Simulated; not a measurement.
## Run report: CH13FO3Si4, single-point calculation

The run: single-point calculation of CH13FO3Si4. Method and program: RKS PBE0-D4/def2-TZVPP.

The geometry is the product side of a reaction. The reaction was set up to form Si1–F10 and O2–H9 and to break Si1–O2 and H9–F10 (atoms counted from 1 in the order of the input); sticks are drawn by distance alone. The geometry comes from this level: PBE0-D4/def2-TZVP.

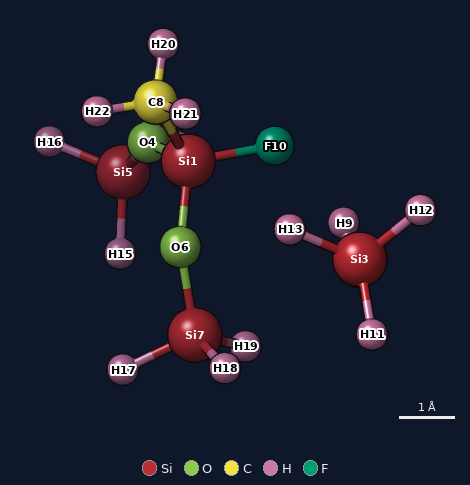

**Figure 1.** The input geometry (ball-and-stick view, seen at a tilt; atoms are numbered from 1 in the order of the input). Bond lengths as drawn: C–H 1.09 Å, C–Si 1.83 Å, F–Si 1.61 Å, H–O 0.96 Å, H–Si 1.48 to 1.49 Å and O–Si 1.61 to 1.64 Å.

**The input**
```yaml
crystal:
  periodic: [false, false, false]
  atoms:
    - {symbol: Si, position_ang: [0.219922, 1.075040, 0.279577]}
    - {symbol: O, position_ang: [1.057145, -2.066269, -1.489850]}
    - {symbol: Si, position_ang: [2.071472, -2.809171, -0.429362]}
    - {symbol: O, position_ang: [-0.711396, 2.338153, -0.104550]}
    - {symbol: Si, position_ang: [-2.109113, 2.857786, -0.787996]}
    - {symbol: O, position_ang: [-0.666404, -0.234518, 0.577238]}
    - {symbol: Si, position_ang: [-1.701730, -1.436984, 0.151074]}
    - {symbol: C, position_ang: [1.343680, 1.466836, 1.673842]}
    - {symbol: H, position_ang: [1.183096, -1.120513, -1.617724]}
    - {symbol: F, position_ang: [1.111649, 0.753358, -1.023685]}
    - {symbol: H, position_ang: [1.589079, -4.203124, -0.292951]}
    - {symbol: H, position_ang: [3.479055, -2.810740, -0.914135]}
    - {symbol: H, position_ang: [2.050064, -2.141665, 0.903872]}
    - {symbol: H, position_ang: [-1.845280, 3.309602, -2.176118]}
    - {symbol: H, position_ang: [-3.103912, 1.753333, -0.805922]}
    - {symbol: H, position_ang: [-2.630464, 3.987702, 0.018037]}
    - {symbol: H, position_ang: [-2.972977, -1.215278, 0.887484]}
    - {symbol: H, position_ang: [-1.125642, -2.740383, 0.555517]}
    - {symbol: H, position_ang: [-1.968953, -1.405047, -1.306611]}
    - {symbol: H, position_ang: [1.962886, 2.335405, 1.441167]}
    - {symbol: H, position_ang: [1.998988, 0.619285, 1.885303]}
    - {symbol: H, position_ang: [0.768736, 1.687391, 2.575598]}
basis:
  gaussian: {orbitals: def2-TZVPP}
hamiltonian: {xc: pbe0, dispersion: d4}
output: {orbitals: {seedname: orbitals}}
```

Machine: 5 CPU threads and a GPU, shared host.

Run as:
```bash
dft run in.yaml --threads 5 --pin off --events-out ev --progress --plain --max-ram 66560MiB --backend cuda --devices 0, --max-vram 37GiB
```

**Output**
```
Functional definition: PBE0
  name "PBE0"
  cite "Adamo & Barone, J. Chem. Phys. 110, 6158 (1999) doi:10.1063/1.478522"
  cite "Perdew, Burke & Ernzerhof, Phys. Rev. Lett. 77, 3865 (1996) doi:10.1103/PhysRevLett.77.3865"
  parent pbe
  parameter a = 0.25
  parameter kappa = 0.804
  parameter beta = 0.06672455060314922
  exchange = (1 - a)*pbe_x(kappa = kappa, mu = beta*pi^2/3) + a*exact_x
  correlation = pbe_c(beta = beta)
2720 factors; their error is unknown
mean field evaluation 1: about -41591.3036 eV, gradient 9.9e1 eV
mean field evaluation 2: about -41572.2141 eV, gradient 1.4e2 eV
mean field evaluation 4: about -41607.0242 eV, gradient 6.2e0 eV
mean field evaluation 8: about -41607.1733 eV, gradient 3.7e-1 eV
mean field evaluation 16: about -41607.1735 eV, gradient 1.2e-4 eV
mean field -41607.17349237 eV, -1529.0354234895 hartree, gradient 1.6e-5 eV, S^2 0.000000; 0 other end points of the search recorded, 0 dependent functions left out
reference -41607.17354369 eV, -1529.0354253756 hartree; 54, 54 occupied and 451, 451 virtual orbitals, 2720 factors
Total energy: -41607.72991094 eV, -1529.0558714948 hartree
```

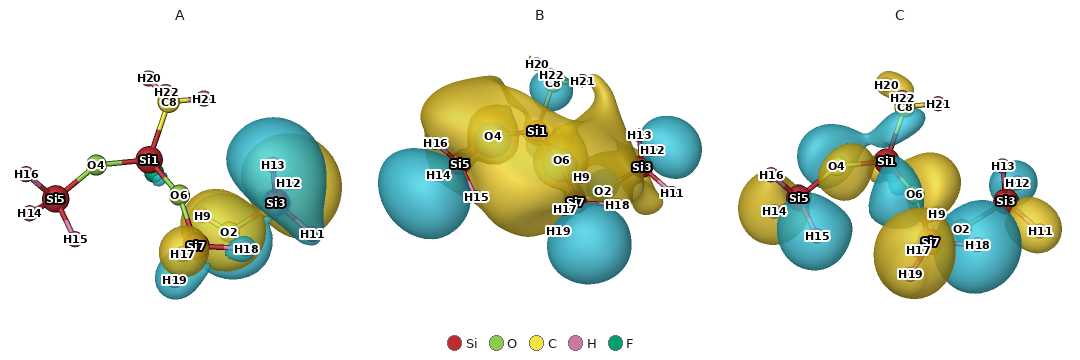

**Figure 2.** Three frontier orbitals at ±0.04 Å⁻³ᐟ² (yellow and cyan are the two phases). C is the HOMO−1 (−8.94 eV). By Hirshfeld shares it lies mainly on O6 (20 %), Si7 (20 %), H18 (15 %), H17 (10 %) and O4 (10 %). A is the HOMO (−8.60 eV). Its weight (Hirshfeld) is mainly on O2 (40 %), Si3 (20 %), H12 (20 %) and H13 (15 %); π-antibonding (π*) across O2–Si3. B is the LUMO (−0.23 eV). By Hirshfeld shares it lies mainly on Si5 (25 %), Si7 (20 %) and Si1 (10 %). The HOMO–LUMO gap is 8.37 eV between the orbital energies.

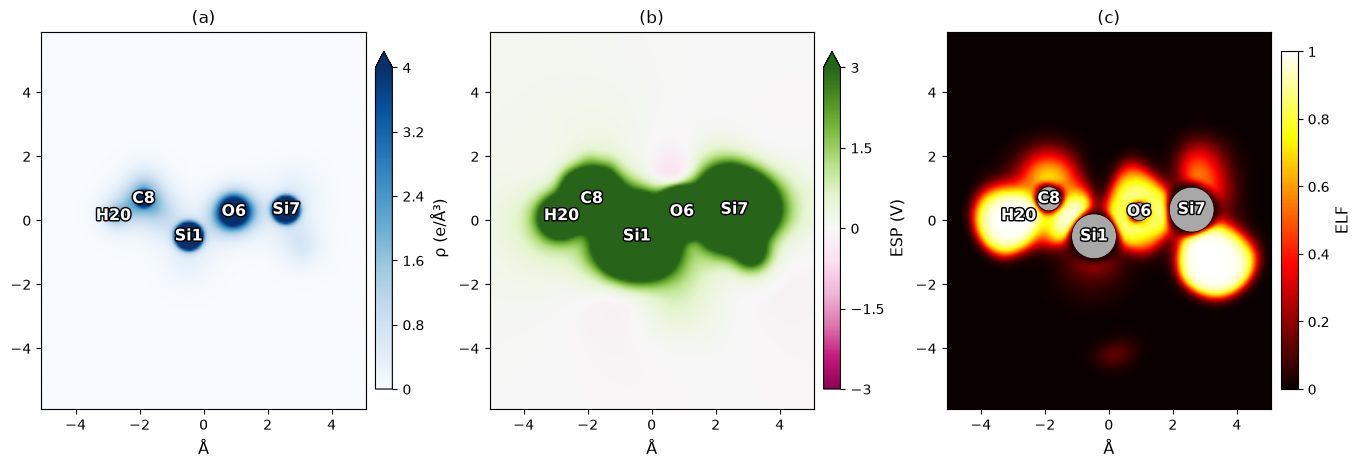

**Figure 3.** (a) electron density; (b) electrostatic potential; (c) ELF on the plane of atoms O6, Si1 and C8. Grey discs, where drawn, cover atomic cores. Atoms in the plane: Si, O, C and H.

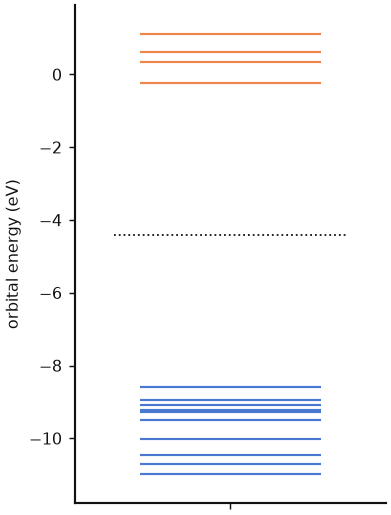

**Figure 4.** Orbital energies near the frontier; the dotted line parts filled from empty levels, and levels within 0.02 eV of each other stand side by side. Highest filled −8.60 eV, lowest empty −0.23 eV, 8.37 eV apart.

**Key numbers**

```tsv
quantity	value
outcome	converged
total energy	−41607.7299 eV
mean-field energy	−41607.1735 eV
dispersion energy	−0.5564 eV
SCF solution under orbital rotations	stable
HOMO	−8.60 eV
LUMO	−0.23 eV
wall time	7.5 s (CPU time 5.5 s)
peak memory	1.3 GiB
```

Hardware: one NVIDIA H100 GPU, with 5 threads of AMD EPYC 7R13. The machine and GPU were shared with other jobs. The program was a development build.
